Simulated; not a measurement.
**Single-point calculation, with input and output: GaP**

GaP (F-43m, 2 atoms in the cell), computed with DFT PBE, scalar-relativistic, plane waves, PAW, no spin polarisation.

The structure derives from a Materials Project entry. It belongs to a series of runs on one base structure; here: band edges sought over the zone. Figures and captions count atoms from 1; the log counts them from 0 in places.

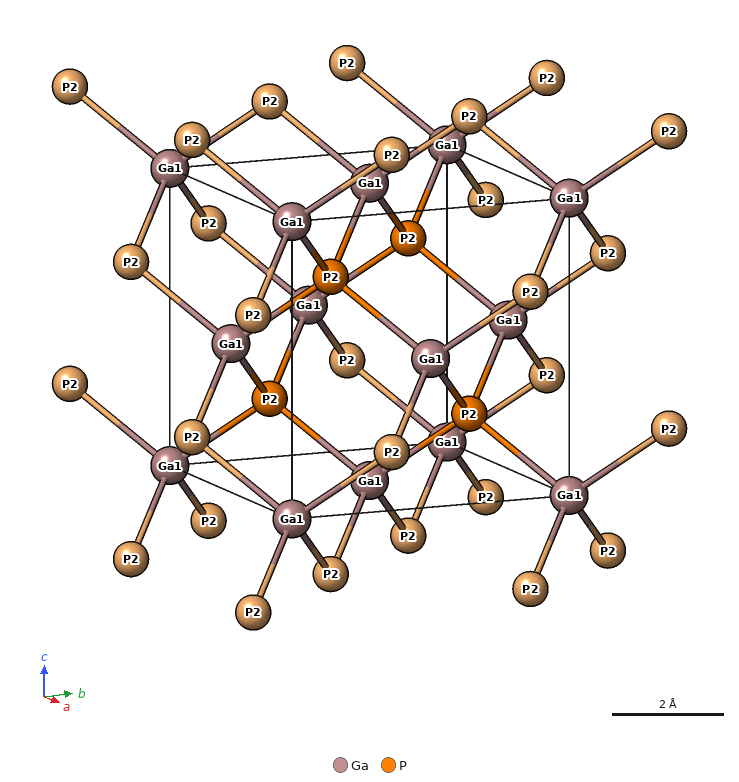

**Figure 1.** The structure (ball-and-stick view of the cell 4 times as large as that of the calculation, set on its symmetry axes, seen slightly off an axis; neighbours outside the cell are drawn fainter; atoms are numbered from 1 in the order of the input). Near neighbours in the crystal (not all of them lie inside the picture): Ga has 4 P at 2.38 Å; P has 4 Ga at 2.38 Å.

## Input
```yaml
crystal:
  lattice:
    - [0.0, 2.7525584772, 2.7525584772]
    - [2.7525584772, 0.0, 2.7525584772]
    - [2.7525584772, 2.7525584772, 0.0]
  atoms:
    - { symbol: Ga, position: [0.0, 0.0, 0.0] }
    - { symbol: P, position: [0.75, 0.75, 0.75] }
basis:
  ecutwfc: 420
  xc_grid: 2
kpoints:
  mp_grid: { grid: [8, 8, 8] }
  band_path: { path: [VBM, CBM], npoints: 2 }
hamiltonian:
  xc: pbe
scf:
  occupations: { method: gaussian, width: 0.01 }
output:
  forces: true
  stress: true
  eigenvalues: true
```

Launched with:
```bash
dft run input.yaml --threads 4 --pin off --max-ram 8192MiB --backend cpu --events-out ev --progress --plain --runs-dir out
```

## The program's output
```
Engine: dft, x86_64-unknown-linux-gnu
Pseudopotentials: kind: paw
Pseudopotential: Ga, paw, valence charge 13, recommended cutoff 420 eV (normal), Ga.paw
Pseudopotential: P, paw, valence charge 5, recommended cutoff 420 eV (normal), P.paw
Functional definition: PBE
  parameter kappa = 0.804
  parameter beta = 0.06672455060314922
  exchange = pbe_x(kappa = kappa, mu = beta*pi^2/3)
  correlation = pbe_c(beta = beta)
Crystal: 2 atoms, lattice volume = 41.710 Å³
Basis set: ecut = 420 eV, 869 PW (Γ), exchange–correlation on 54×54×54 points (8 copies of the dense FFT grid, shifted against one another)
Bands: 13, of which v1, the nominal top of the filled ones, is band 9 counted from 1 (8 counted from 0)
Symmetry: 24 space group operations
Space group: F-43m (ITA 216), of the structure as read, at distance tolerance 3.5e-5 Å
k-points: 29 of 512 (time reversal used)
Non-local potential: Ga, projectors of the file, l = 0: 2, l = 1: 2, l = 2: 3, l = 3: 1
Non-local potential: P, projectors of the file, l = 0: 2, l = 1: 2, l = 2: 2
PAW form: soft (Blöchl's): semilocal exchange-correlation on the pseudo side does not see the compensation charge
PAW one-centre angular grid: Ga, 590 points (default); XC on 64 Gauss nodes
PAW one-centre angular grid: P, 110 points (default); XC on 64 Gauss nodes
Initial density: superposition of atomic densities (neutral atoms: chi_scale 0, normalization atom), corrected by the library's trained network
Initial wavefunctions: pseudopotential atomic-orbital guess
Functional: x = pbe(κ = 0.804, μ = 0.2195149727645171), c = pbe(β = 0.06672455060314922)
SCF iter   1: F=—  HF=-4539.558303 eV  |F-HF|=—  |Δ(HF+E_count)|=         —  Δρ=1.57e-3  dr2=1.44e-3  ethr=1.77e-3  ⟨swp⟩=6.8  Hψ=2587  notcnv=0
preconditioner: auto → none  [insulator: Δε(μ)=1.574 eV  Ē_g=15.385 eV  σ=0.010 eV  W_gap=1.00  n_scr=14 (ndim 8)  ℏωp=24.4 eV  f_vac=0.016  D(μ)=0.00/eV (n_scr^D=0)  ε∞_Penn≈3.5]
SCF iter   2: F=—  HF=-4539.557509 eV  |F-HF|=—  |Δ(HF+E_count)|=   7.93e-4  Δρ=1.19e-3  dr2=4.31e-4  ethr=7.99e-6  ⟨swp⟩=3.0  Hψ=1098  notcnv=0
SCF iter   3: F=—  HF=-4539.557339 eV  |F-HF|=—  |Δ(HF+E_count)|=   1.70e-4  Δρ=3.63e-4  dr2=5.16e-5  ethr=2.40e-6  ⟨swp⟩=2.0  Hψ=754  notcnv=0
SCF iter   4: F=—  HF=-4539.557392 eV  |F-HF|=—  |Δ(HF+E_count)|=   5.22e-5  Δρ=1.09e-4  dr2=3.76e-6  ethr=2.87e-7  ⟨swp⟩=2.9  Hψ=734  notcnv=0
SCF iter   5: F=—  HF=-4539.557395 eV  |F-HF|=—  |Δ(HF+E_count)|=   3.17e-6  Δρ=3.06e-5  dr2=3.87e-7  ethr=2.09e-8  ⟨swp⟩=2.0  Hψ=636  notcnv=0
SCF iter   6: F=-4539.557395 eV  HF=-4539.557395 eV  |F-HF|=2.54e-8  |Δ(HF+E_count)|=   3.94e-7  Δρ=9.51e-6  dr2=2.33e-8  ethr=5.56e-10  ⟨swp⟩=7.0  Hψ=1988  notcnv=0
SCF 1 converged in 6 iterations: F = -4539.557395 eV  dr2 = 2.33e-8
  greatest PAW one-centre occupation: 0.994 electrons in one spin orbital (limit 2), on the Ga atom at site 0 (counted from 0), in its partial waves of l = 2
```

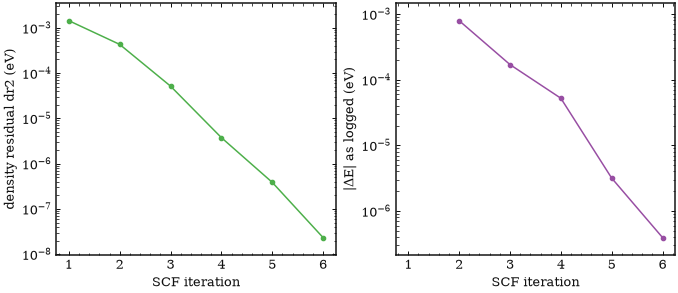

**Figure 2.** Convergence of the self-consistent field: density residual dr2 and size of the energy change against the SCF iteration. The residual falls at every step.

```
NSCF: frozen V_eff on 16 k-points
NSCF: frozen V_eff on 16 k-points
NSCF: frozen V_eff on 16 k-points
NSCF: frozen V_eff on 16 k-points
NSCF: frozen V_eff on 1 k-points
NSCF: frozen V_eff on 5 k-points
NSCF: frozen V_eff on 10 k-points
NSCF: frozen V_eff on 10 k-points
NSCF: frozen V_eff on 5 k-points
NSCF: frozen V_eff on 5 k-points
NSCF: frozen V_eff on 2 k-points
NSCF: frozen V_eff on 3 k-points
SCF converged after 6 iterations
Free energy (F): -4539.557395 eV
Harris-Foulkes:  -4539.557395 eV  (|F-HF|=2.54e-8)
Internal energy: -4539.557395 eV  (E = F + TS)
E sigma→0 (E₀):  -4539.557395 eV
Fermi energy:    7.504791 eV
--- Per-component energies (eV) ---
  E_band       = -63.681989
  E_kinetic    = 185.390491
  E_local      = -2220.450763  (includes V_loc(G=0)·N_el)
  E_nonlocal   = 458.829172
  E_hartree    = 1025.163401
  E_xc         = -130.312288
  E_vxc        = -118.411512  (∫ρ·V_xc dr)
  E_paw        = -2558.555293  (= ΣΔE_a)
  E_vpaw       = -419.359933  (= ΣTr[D̂ρ^β])
  E_aug_tail   = -0.000086  (compensation charges beyond the density's cutoff)
  E_ewald      = -1299.622029
  E_smearing   = -0.000000  (= −TS)
  E_closure    = 0.000000  (closes the sum)
  Σ components = -4539.557395   (vs F -4539.557395, Δ=0.00e0)
--- Forces (eV/Å), atoms counted from 1 ---
  atom   1  Ga    -0.00000000     0.00000000     0.00000000
  atom   2  P      0.00000000    -0.00000000    -0.00000000
  max |Σ_I F_I| component: 1.30e-16 eV/Å
--- Stress (GPa, compression-positive) ---
        0.039546       0.000000      -0.000000
       -0.000000       0.039546       0.000000
       -0.000000       0.000000       0.039546
  P = ⅓ Tr σ = 0.0395 GPa (0.395 kbar)
--- Band table (eV; the first three rows and the last of 29) ---
  k-point 0: bands = ["-7.7713", "-7.7713", "-7.7713", "-7.6806", "-7.6806", "-5.5576", "6.7134", "6.7134", "6.7134", "8.2961", "10.6054", "10.6054", "10.6054"]
  k-point 1: bands = ["-7.7833", "-7.7670", "-7.7670", "-7.6806", "-7.6806", "-5.3631", "5.0887", "6.4947", "6.4947", "8.9990", "10.9414", "10.9414", "11.1171"]
  k-point 2: bands = ["-7.8100", "-7.7579", "-7.7579", "-7.6794", "-7.6794", "-4.8124", "2.9029", "6.0790", "6.0790", "8.7664", "11.4373", "11.4373", "12.9088"]
  k-point 28: bands = ["-7.8605", "-7.7363", "-7.7168", "-7.6940", "-7.6725", "-2.6468", "0.2926", "3.2782", "3.4357", "11.4080", "11.4452", "12.7273", "12.8636"]
```

## Results in brief

```json
{"quantity": "outcome", "value": "converged"}
{"quantity": "space group (tolerance 0.01 Å)", "value": "F-43m (216)"}
{"quantity": "electrons treated", "value": "18"}
{"quantity": "free energy", "value": "−4539.5574 eV"}
{"quantity": "Fermi energy", "value": "7.505 eV"}
{"quantity": "gap on the k-point mesh", "value": "1.58 eV"}
{"quantity": "gap on the band path", "value": "1.58 eV"}
{"quantity": "pressure", "value": "0.04 GPa"}
{"quantity": "largest force (length of the vector)", "value": "under 0.001 eV/Å"}
{"quantity": "hardware", "value": "4 threads of Intel Xeon @ 2.70GHz, 189 GiB of memory available, shared host"}
{"quantity": "wall time", "value": "2 s (CPU time 5.5 s)"}
{"quantity": "peak memory", "value": "0.35 GiB"}
```
